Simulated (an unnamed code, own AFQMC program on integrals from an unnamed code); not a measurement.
**Si₂H₂ (singlet): AFQMC on the coupled-cluster ladder at scale of all distances = 2.022, cc-pVDZ**

How near does AFQMC come to the top of the ladder for Si₂H₂ (singlet)?

Method: cc-pVDZ, frozen cores; program: unnamed code, Gaussian basis, and an in-house AFQMC program on its integrals; all values are calculated.

To be run: PBE (unrestricted); r2SCAN (unrestricted); PBE0 (unrestricted); B3LYP (unrestricted); wB97M-V (unrestricted); B2PLYP (unrestricted); CCSD(T) on RHF; Phaseless AFQMC, CISD trial on RHF; Phaseless AFQMC, single-determinant trial on RHF; UHF; CCSD(T) on UHF; Phaseless AFQMC, single-determinant trial on UHF.

18 further runs of the same task are left out: 18 that didn't finish. Runs told in other sessions of the task aren't counted.

## 1. What is computed

The geometry derives from a PBE0/def2-TZVP stationary point (not a proven minimum). All distances are scaled together.

4 atoms, charge 0, spin multiplicity 1.

Atoms are counted from 1 here; the program's logs count them from 0.

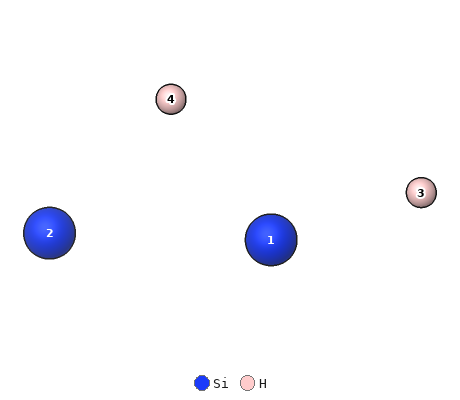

The structure; silicon blue, hydrogen pink; atoms are numbered from 1 in the order of the file.

## 2. PBE (unrestricted)

in.yaml

```yaml
crystal:
  periodic: [false, false, false]
  atoms:
    - {symbol: Si, position_ang: [0.000000, 0.129598, 2.032893]}
    - {symbol: Si, position_ang: [0.000000, -0.009386, -2.213764]}
    - {symbol: H, position_ang: [0.000000, -0.772074, 4.913889]}
    - {symbol: H, position_ang: [0.000000, -2.577546, 0.125973]}
basis:
  gaussian: {orbitals: cc-pVDZ}
magnetization: {spin_polarized: true, initial_magnetization: 0}
hamiltonian: {xc: {name: PBE}}
output: {orbitals: {seedname: orbitals}}
```

Command:

```console
$ dft run in.yaml --threads 1 --pin off --events-out ev --progress --plain --max-ram 1382MiB
```

Standard output:

```text
Functional definition: PBE
  name "PBE"
  cite "Perdew, Burke & Ernzerhof, Phys. Rev. Lett. 77, 3865 (1996) doi:10.1103/PhysRevLett.77.3865"
  parent pbe
  parameter kappa = 0.804
  parameter beta = 0.06672455060314922
  exchange = pbe_x(kappa = kappa, mu = beta*pi^2/3)
  correlation = pbe_c(beta = beta)
462 factors; integrals over basis functions are off by at most 2.1e-4 eV
mean field evaluation 1: about -15759.4887 eV, gradient 1.8e1 eV
mean field evaluation 2: about -15715.3504 eV, gradient 5.7e1 eV
mean field evaluation 4: about -15711.7626 eV, gradient 5.2e1 eV
mean field evaluation 8: about -15766.6671 eV, gradient 4.6e-1 eV
mean field evaluation 16: about -15766.8111 eV, gradient 1.1e0 eV
mean field evaluation 32: about -15767.9675 eV, gradient 3.6e-3 eV
mean field evaluation 64: about -15768.0175 eV, gradient 4.8e-5 eV
mean field evaluation 96: about -15768.0297 eV, gradient 6.4e-2 eV
mean field evaluation 128: about -15759.4887 eV, gradient 1.8e1 eV
mean field evaluation 160: about -15767.9342 eV, gradient 8.7e-2 eV
mean field evaluation 192: about -15767.4961 eV, gradient 2.6e-1 eV
mean field evaluation 224: about -15767.2527 eV, gradient 1.9e-1 eV
mean field evaluation 256: about -15766.7624 eV, gradient 6.6e-1 eV
mean field evaluation 288: about -15766.3479 eV, gradient 4.5e0 eV
mean field evaluation 320: about -15768.0314 eV, gradient 4.2e-2 eV
mean field evaluation 352: about -15767.5249 eV, gradient 2.6e0 eV
mean field evaluation 384: about -15767.6837 eV, gradient 9.7e-1 eV
mean field -15768.03343923 eV, -579.4645409347 hartree, gradient 2.5e-6 eV, S^2 2.306200; 22 other end points of the search recorded, 0 dependent functions left out
reference -15768.03348187 eV, -579.4645425019 hartree; 15, 15 occupied and 31, 31 virtual orbitals, 462 factors
Total energy: -15768.03348187 eV, -579.4645425019 hartree
```

Run time: 38 s. Hardware: 1 thread of Intel Xeon Platinum 8175M at 2.50GHz (Skylake/Cascade Lake), shared host.

From the report: ⟨S²⟩ of the determinant 2.306 (pure singlet: 0.00). The determinant of PBE (⟨S²⟩ 2.31) is far from a pure spin state, so its energy mixes those of several spin states; that is harmless only where they are near-degenerate.

## 3. r2SCAN (unrestricted)

in.yaml: that of step 2 with these lines changed.

```diff
@@ -10,3 +10,2 @@
 magnetization: {spin_polarized: true, initial_magnetization: 0}
-hamiltonian: {xc: {name: PBE}}
-output: {orbitals: {seedname: orbitals}}
+hamiltonian: {xc: {name: r2SCAN}}
```

The command is unchanged.

Standard output, shortened:

```text
Functional definition: r2SCAN
  name "r2SCAN"
  cite "Furness, Kaplan, Ning, Perdew & Sun, J. Phys. Chem. Lett. 11, 8208 (2020) doi:10.1021/acs.jpclett.0c02405"
  cite "Furness, Kaplan, Ning, Perdew & Sun, J. Phys. Chem. Lett. 11, 9248 (2020) doi:10.1021/acs.jpclett.0c03077"
  parent r2scan
[...]
462 factors; integrals over basis functions are off by at most 2.1e-4 eV
[...]
mean field -15774.62601454 eV, -579.7068136090 hartree, gradient 2.0e-6 eV, S^2 2.517218; 22 other end points of the search recorded, 0 dependent functions left out
reference -15774.62602828 eV, -579.7068141138 hartree; 15, 15 occupied and 31, 31 virtual orbitals, 462 factors
Total energy: -15774.62602828 eV, -579.7068141138 hartree
```

It took 86 s on 1 thread of Intel Xeon Platinum 8175M at 2.50GHz (Skylake/Cascade Lake), shared host.

From the report: ⟨S²⟩ of the determinant 2.517 (pure singlet: 0.00). The determinant of r2SCAN (⟨S²⟩ 2.52) is far from a pure spin state, so its energy mixes those of several spin states; that is harmless only where they are near-degenerate.

## 4. PBE0 (unrestricted)

in.yaml: that of step 3 with these lines changed.

```diff
@@ -10,2 +10,3 @@
 magnetization: {spin_polarized: true, initial_magnetization: 0}
-hamiltonian: {xc: {name: r2SCAN}}
+hamiltonian: {xc: {name: PBE0}}
+output: {orbitals: {seedname: orbitals}}
```

Same command.

Standard output, shortened:

```text
Functional definition: PBE0
  name "PBE0"
  cite "Adamo & Barone, J. Chem. Phys. 110, 6158 (1999) doi:10.1063/1.478522"
  cite "Perdew, Burke & Ernzerhof, Phys. Rev. Lett. 77, 3865 (1996) doi:10.1103/PhysRevLett.77.3865"
  parent pbe
[...]
462 factors; integrals over basis functions are off by at most 2.1e-4 eV
[...]
mean field -15769.40506638 eV, -579.5149473030 hartree, gradient 6.0e-6 eV, S^2 2.581971; 18 other end points of the search recorded, 0 dependent functions left out
reference -15769.40509938 eV, -579.5149485155 hartree; 15, 15 occupied and 31, 31 virtual orbitals, 462 factors
Total energy: -15769.40509938 eV, -579.5149485155 hartree
```

Run time: 56 s. Hardware: 1 thread of Intel Xeon Platinum 8175M at 2.50GHz (Skylake/Cascade Lake), shared host.

From the report: ⟨S²⟩ of the determinant 2.582 (pure singlet: 0.00). The determinant of PBE0 (⟨S²⟩ 2.58) is far from a pure spin state, so its energy mixes those of several spin states; that is harmless only where they are near-degenerate.

## 5. B3LYP (unrestricted)

in.yaml: that of step 4 with these lines changed.

```diff
@@ -10,3 +10,2 @@
 magnetization: {spin_polarized: true, initial_magnetization: 0}
-hamiltonian: {xc: {name: PBE0}}
-output: {orbitals: {seedname: orbitals}}
+hamiltonian: {xc: {name: B3LYP}}
```

Launched as before.

Standard output, shortened:

```text
Functional definition: B3LYP
  name "B3LYP"
  cite "Stephens, Devlin, Chabalowski & Frisch, J. Phys. Chem. 98, 11623 (1994) doi:10.1021/j100096a001"
  cite "Becke, Phys. Rev. A 38, 3098 (1988) doi:10.1103/PhysRevA.38.3098"
  cite "Lee, Yang & Parr, Phys. Rev. B 37, 785 (1988) doi:10.1103/PhysRevB.37.785"
  cite "Vosko, Wilk & Nusair, Can. J. Phys. 58, 1200 (1980) doi:10.1139/p80-159"
[...]
462 factors; integrals over basis functions are off by at most 2.1e-4 eV
[...]
mean field -15777.37580860 eV, -579.8078666768 hartree, gradient 2.7e-6 eV, S^2 2.381758; 25 other end points of the search recorded, 0 dependent functions left out
reference -15777.37608475 eV, -579.8078768249 hartree; 15, 15 occupied and 31, 31 virtual orbitals, 462 factors
Total energy: -15777.37608475 eV, -579.8078768249 hartree
```

Wall time 43 s (1 thread of Intel Xeon Platinum 8175M at 2.50GHz (Skylake/Cascade Lake), shared host).

From the report: ⟨S²⟩ of the determinant 2.382 (pure singlet: 0.00). The determinant of B3LYP (⟨S²⟩ 2.38) is far from a pure spin state, so its energy mixes those of several spin states; that is harmless only where they are near-degenerate.

## 6. wB97M-V (unrestricted)

in.yaml: that of step 5 with these lines changed.

```diff
@@ -10,2 +10,3 @@
 magnetization: {spin_polarized: true, initial_magnetization: 0}
-hamiltonian: {xc: {name: B3LYP}}
+hamiltonian: {xc: {name: wB97M-V}}
+output: {orbitals: {seedname: orbitals}}
```

Same command.

Standard output, shortened:

```text
Functional definition: wB97M-V
  name "wB97M-V"
  cite "Mardirossian & Head-Gordon, J. Chem. Phys. 144, 214110 (2016) doi:10.1063/1.4952647"
  cite "Becke, J. Chem. Phys. 107, 8554 (1997) doi:10.1063/1.475007"
  cite "Vydrov & Van Voorhis, J. Chem. Phys. 133, 244103 (2010) doi:10.1063/1.3521275"
  # Of w^i u^j: cxij and so on, Table III.
[...]
  gx(w, u) = 1 - cx + cx01*u + cx10*w
  gss(w, u) = css00 + css04*u^4 + css10*w + css20*w^2 + css43*w^4*u^3
  gos(w, u) = cos00 + cos10*w + (cos20 + cos21*u)*w^2 + (cos60 + cos61*u)*w^6
[...]
      + integral(e_c_pw_mod_opposite_spin*gos(b97_w_opposite, b97_u_opposite)) + vv10(b, c)
462 factors; integrals over basis functions are off by at most 2.1e-4 eV
166 factors; integrals over basis functions are off by at most 4.0e-5 eV
[...]
mean field -15774.56805432 eV, -579.7046836101 hartree, gradient 4.7e-6 eV, S^2 2.566077; 16 other end points of the search recorded, 0 dependent functions left out
reference -15774.56809542 eV, -579.7046851204 hartree; 15, 15 occupied and 31, 31 virtual orbitals, 462 factors
Total energy: -15774.56809542 eV, -579.7046851204 hartree
```

Wall time 2.9 min (1 thread of Intel Xeon Platinum 8175M at 2.50GHz (Skylake/Cascade Lake), shared host).

From the report: ⟨S²⟩ of the determinant 2.566 (pure singlet: 0.00). The determinant of wB97M-V (⟨S²⟩ 2.57) is far from a pure spin state, so its energy mixes those of several spin states; that is harmless only where they are near-degenerate.

## 7. B2PLYP (unrestricted)

in.yaml: that of step 6 with these lines changed.

```diff
@@ -10,3 +10,3 @@
 magnetization: {spin_polarized: true, initial_magnetization: 0}
-hamiltonian: {xc: {name: wB97M-V}}
-output: {orbitals: {seedname: orbitals}}
+hamiltonian: {xc: {name: B2PLYP}}
+correlation: {electrons: outside_noble_gas}
```

Same command.

Standard output, shortened:

```text
Functional definition: B2PLYP
  name "B2PLYP"
  cite "Grimme, J. Chem. Phys. 124, 034108 (2006) doi:10.1063/1.2148954"
  cite "Becke, Phys. Rev. A 38, 3098 (1988) doi:10.1103/PhysRevA.38.3098"
  cite "Lee, Yang & Parr, Phys. Rev. B 37, 785 (1988) doi:10.1103/PhysRevB.37.785"
[...]
462 factors; integrals over basis functions are off by at most 2.1e-4 eV
[...]
mean field -15768.34397736 eV, -579.4759530005 hartree, gradient 5.1e-6 eV, S^2 2.692779; 21 other end points of the search recorded, 0 dependent functions left out
10 core orbitals not correlated: weight in the atoms' cores, before any rotation towards them, 1.000 or more for the frozen orbitals, at most 0.000 for the correlated occupied ones
reference -15768.34415260 eV, -579.4759594404 hartree; 5, 5 occupied and 31, 31 virtual orbitals, 462 factors
second order -3.42632895 eV of doubles, -0.00000000 eV of singles
Total energy: -15769.26926142 eV, -579.5099565624 hartree
```

Run time: 68 s. Hardware: 1 thread of Intel Xeon Platinum 8175M at 2.50GHz (Skylake/Cascade Lake), shared host.

From the report: ⟨S²⟩ of the determinant 2.693 (pure singlet: 0.00). The determinant of B2PLYP (⟨S²⟩ 2.69) is far from a pure spin state, so its energy mixes those of several spin states; that is harmless only where they are near-degenerate.

## 8. CCSD(T) on RHF

in.yaml: that of step 7 with these lines changed.

```diff
@@ -9,4 +9,3 @@
   gaussian: {orbitals: cc-pVDZ}
-magnetization: {spin_polarized: true, initial_magnetization: 0}
-hamiltonian: {xc: {name: B2PLYP}}
-correlation: {electrons: outside_noble_gas}
+magnetization: {spin_polarized: false}
+correlation: {method: ccsd_t, electrons: outside_noble_gas, hamiltonian_folder: ham}
```

Same command.

Standard output, shortened:

```text
Functional definition: HF
  name "HF"
  cite "Fock, Z. Phys. 61, 126 (1930) doi:10.1007/BF01340294"
  parent pbe
[...]
462 factors; integrals over basis functions are off by at most 2.1e-4 eV
[...]
mean field -15741.77171731 eV, -578.4994404549 hartree, gradient 1.8e-6 eV, S^2 0.000000; 13 other end points of the search recorded, 0 dependent functions left out; unrestricted orbitals would lower it
[...]
determinant -15741.77171731 eV, -578.4994404549 hartree, with singles and doubles -15749.41296149 eV, -578.7802509992 hartree
determinant -15741.54879865 eV, -578.4912483452 hartree, with singles and doubles -15749.44932631 eV, -578.7815873818 hartree
determinant -15741.13700933 eV, -578.4761153668 hartree, with singles and doubles -15749.33518900 eV, -578.7773929129 hartree
determinant -15737.68984282 eV, -578.3494343343 hartree, with singles and doubles -15746.36081200 eV, -578.6680865744 hartree
determinant -15741.77171731 eV, -578.4994404549 hartree, with no singles and doubles
determinant -15741.54879865 eV, -578.4912483452 hartree, with singles and doubles -15749.65263702 eV, -578.7890589124 hartree
determinant -15741.13700933 eV, -578.4761153668 hartree, with no singles and doubles
unrestricted determinant -15747.33041634 eV, -578.7037188767 hartree, S^2 2.8982
10 core orbitals not correlated: weight in the atoms' cores, before any rotation towards them, 1.000 or more for the frozen orbitals, at most 0.000 for the correlated occupied ones
reference -15741.54879865 eV, -578.4912483452 hartree; 5, 5 occupied and 31, 31 virtual orbitals, 462 factors
second order -5.14864365 eV of doubles, -0.00000000 eV of singles
cycle   1  -6.23852036 eV  change    -1.2e0 eV  update   2.4e-1
[...]
cycle  29  -8.10382636 eV  change    7.2e-6 eV  update   4.9e-6
perturbative correction -0.69713588 eV, -0.0256192709 hartree
WARN: these amplitudes may be one of several solutions (largest doubles amplitude 0.46, level shift 0.37 eV)
WARN: in the space of 8 natural orbitals, full CI finds another state of this spin 0.582 eV below this run's state, or below the method's energy where it doesn't find this run's state
Total energy: -15750.34976088 eV, -578.8146777418 hartree
```

It took 36 s on 1 thread of Intel Xeon Platinum 8175M at 2.50GHz (Skylake/Cascade Lake), shared host.

From the report: correlation -8.8010 eV; T1 0.083; largest double amplitude 0.46. The report flags that the cluster equations may have other roots.

This run also writes the integrals to the folder ham.

## 9. Phaseless AFQMC, CISD trial on RHF

It reads the integrals that the CCSD(T) run on this determinant wrote.

Command:

```console
$ afqmc ham --method phaseless --trial cisd --walkers 60 --populations 1 --least-time 40 --time-step 0.005 --steps-per-block 50 --equilibration-blocks 40 --max-blocks 300 --target-error 0.00076 --factor-cut 1e-05 --seed 1525 --release-times 0.24,0.51,0.99,1.62,2.4 --release-step 0.03 --release-every 4 --taylor-order 6
```

Standard output:

```text
orbitals 36  electrons 5 5  factors 214 of 462
reference energy -578.49124835 Eh
CCSD correlation -0.29780941 Eh in 32 cycles, weight of the determinant in the CISD state 0.4768
energy of the start -578.789058 Eh
 block  time / (1/Eh)  mean weight  energy / Eh
     1     0.250  0.9984  -578.779447
     2     0.500  1.0005  -578.775684
     3     0.750  0.9989  -578.776785
     4     1.000  0.9989  -578.779564
     5     1.250  0.9996  -578.776750
     6     1.500  1.0004  -578.779043
     7     1.750  1.0009  -578.781076
     8     2.000  1.0007  -578.783439
     9     2.250  0.9990  -578.779594
    10     2.500  1.0009  -578.778212
    17     4.250  0.9997  -578.789520
    25     6.250  0.9986  -578.782037
    33     8.250  0.9991  -578.785942
    41    10.250  1.0011  -578.788636
    49    12.250  1.0027  -578.790393
    57    14.250  0.9996  -578.817383
    65    16.250  1.0014  -578.822933
    73    18.250  1.0021  -578.775701
    81    20.250  0.9989  -578.777246
    89    22.250  1.0037  -578.798491
    97    24.250  1.0020  -578.794864
   105    26.250  0.9983  -578.808412
   113    28.250  0.9990  -578.780703
   121    30.250  1.0010  -578.794877
   129    32.250  0.9967  -578.831180
   137    34.250  1.0000  -578.796288
   145    36.250  0.9997  -578.755345
   153    38.250  1.0001  -578.761320
   161    40.250  1.0010  -578.781975
   169    42.250  0.9995  -578.784675
   177    44.250  0.9976  -578.774275
   185    46.250  1.0034  -578.776750
   193    48.250  1.0010  -578.803028
   201    50.250  1.0001  -578.764951
   209    52.250  1.0044  -578.772278
   217    54.250  1.0005  -578.810988
   225    56.250  0.9995  -578.751901
   233    58.250  1.0019  -578.790026
   241    60.250  1.0006  -578.784548
   249    62.250  1.0021  -578.792579
   257    64.250  1.0010  -578.777335
   265    66.250  1.0013  -578.801732
   273    68.250  1.0005  -578.776595
   281    70.250  0.9992  -578.788167
   289    72.250  1.0043  -578.797695
   297    74.250  1.0019  -578.804268
   305    76.250  0.9999  -578.791639
   313    78.250  1.0008  -578.813816
   321    80.250  1.0006  -578.774772
   329    82.250  0.9998  -578.813962
   337    84.250  1.0020  -578.771190
blocks merged  error / Eh  count
     1  0.001198  300
     2  0.001492  150
     4  0.001923  75
     8  0.002234  37
    16  0.002729  18
    32  0.002597  9
released: time / (1/Eh)  energy / Eh  error  mean overlap
  0.24  -578.792453  0.002988  0.9976
  0.51  -578.794203  0.002936  0.9950
  0.99  -578.796492  0.003890  0.9940
  1.62  -578.802060  0.004900  0.9892
  2.40  -578.799488  0.008079  0.9472
energy -578.789691 +/- 0.002729 Eh
```

Energy -15749.6698 ± 0.0743 eV. The run doesn't count as converged. Caveats: constraint bias not in the error; error above the target; lower state; other roots.

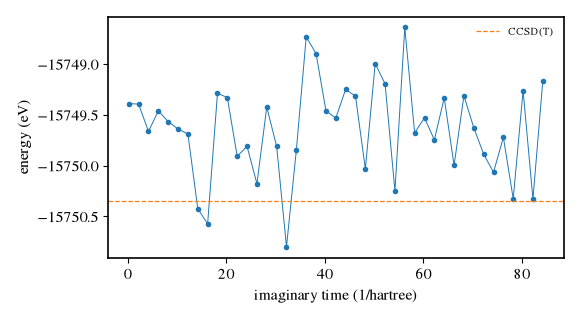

Block energies along the walk.

## 10. Phaseless AFQMC, single-determinant trial on RHF

It reads the integrals that the CCSD(T) run on this determinant wrote.

Command:

```console
$ afqmc ham --method phaseless --trial hf --walkers 120 --populations 1 --least-time 40 --time-step 0.005 --steps-per-block 20 --equilibration-blocks 160 --max-blocks 600 --target-error 0.00228 --factor-cut 1e-05 --seed 7469 --taylor-order 6
```

Standard output:

```text
orbitals 36  electrons 5 5  factors 214 of 462
reference energy -578.49124835 Eh
CCSD correlation -0.29780941 Eh in 32 cycles, weight of the determinant in the CISD state 0.4768
energy of the start -578.491248 Eh
 block  time / (1/Eh)  mean weight  energy / Eh
     1     0.100  1.0004  -578.514361
     2     0.200  1.0008  -578.533842
     3     0.300  0.9999  -578.551191
     4     0.400  1.0017  -578.564192
     5     0.500  1.0012  -578.582521
     6     0.600  1.0012  -578.597581
     7     0.700  1.0001  -578.610899
     8     0.800  1.0013  -578.619813
     9     0.900  1.0002  -578.629501
    10     1.000  0.9996  -578.634523
    20     2.000  1.0005  -578.711799
    39     3.900  1.0009  -578.731152
    58     5.800  0.9987  -578.784400
    77     7.700  0.9990  -578.740691
    96     9.600  0.9996  -578.782403
   115    11.500  0.9997  -578.757625
   134    13.400  0.9995  -578.738846
   153    15.300  0.9985  -578.747433
   172    17.200  1.0013  -578.752962
   191    19.100  0.9988  -578.837412
   210    21.000  1.0027  -578.884245
   229    22.900  0.9951  -578.807701
   248    24.800  1.0018  -578.757894
   267    26.700  0.9987  -578.793046
   286    28.600  1.0024  -578.762163
   305    30.500  1.0004  -578.725115
   324    32.400  0.9989  -578.747537
   343    34.300  0.9981  -578.728647
   362    36.200  1.0022  -578.764751
   381    38.100  0.9997  -578.749177
   400    40.000  0.9999  -578.738879
   419    41.900  1.0010  -578.721722
   438    43.800  1.0026  -578.745290
   457    45.700  1.0004  -578.743853
   476    47.600  0.9987  -578.748193
   495    49.500  1.0019  -578.805531
   514    51.400  1.0007  -578.848537
   533    53.300  0.9999  -578.789077
   552    55.200  0.9987  -578.780414
   571    57.100  0.9996  -578.734957
   590    59.000  1.0001  -578.724139
   609    60.900  0.9988  -578.768336
   628    62.800  1.0017  -578.778399
   647    64.700  1.0004  -578.746611
   666    66.600  0.9987  -578.712098
   685    68.500  1.0010  -578.786049
   704    70.400  0.9994  -578.747031
   723    72.300  1.0045  -578.792278
   742    74.200  0.9972  -578.742171
blocks merged  error / Eh  count
     1  0.002023  600
     2  0.002656  300
     4  0.003508  150
     8  0.004463  75
    16  0.005541  37
    32  0.006588  18
    64  0.008062  9
energy -578.773701 +/- 0.006588 Eh
```

Energy -15749.2347 ± 0.1793 eV. Caveats: constraint bias not in the error; error above the target; lower state; other roots. The error still grows with block length (0.1508 to 0.2194 eV), so the bar may be too small.

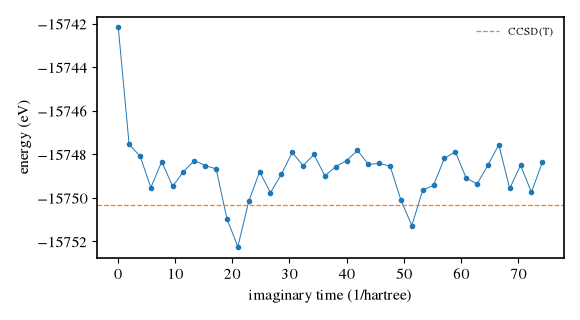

Block energies along the walk.

## 11. UHF

in.yaml: that of step 8 with these lines changed.

```diff
@@ -9,3 +9,4 @@
   gaussian: {orbitals: cc-pVDZ}
-magnetization: {spin_polarized: false}
-correlation: {method: ccsd_t, electrons: outside_noble_gas, hamiltonian_folder: ham}
+magnetization: {spin_polarized: true, initial_magnetization: 0}
+hamiltonian: {xc: hf}
+output: {orbitals: {seedname: orbitals}}
```

Command:

```console
$ dft run in.yaml --threads 1 --pin off --events-out ev --progress --plain --max-ram 1382MiB
```

Standard output, shortened:

```text
Functional definition: HF
  name "HF"
  cite "Fock, Z. Phys. 61, 126 (1930) doi:10.1007/BF01340294"
  parent pbe
[...]
462 factors; integrals over basis functions are off by at most 2.1e-4 eV
[...]
mean field -15747.33041635 eV, -578.7037188769 hartree, gradient 8.5e-6 eV, S^2 2.898197; 17 other end points of the search recorded, 0 dependent functions left out
reference -15747.33041635 eV, -578.7037188769 hartree; 15, 15 occupied and 31, 31 virtual orbitals, 462 factors
Total energy: -15747.33041635 eV, -578.7037188769 hartree
```

It took 16 s on 1 thread of Intel Xeon Platinum 8175M at 2.50GHz (Skylake/Cascade Lake), shared host.

From the report: ⟨S²⟩ of the determinant 2.898 (pure singlet: 0.00). The determinant of HF (⟨S²⟩ 2.90) is far from a pure spin state, so its energy mixes those of several spin states; that is harmless only where they are near-degenerate.

[end of part 1 of 2]
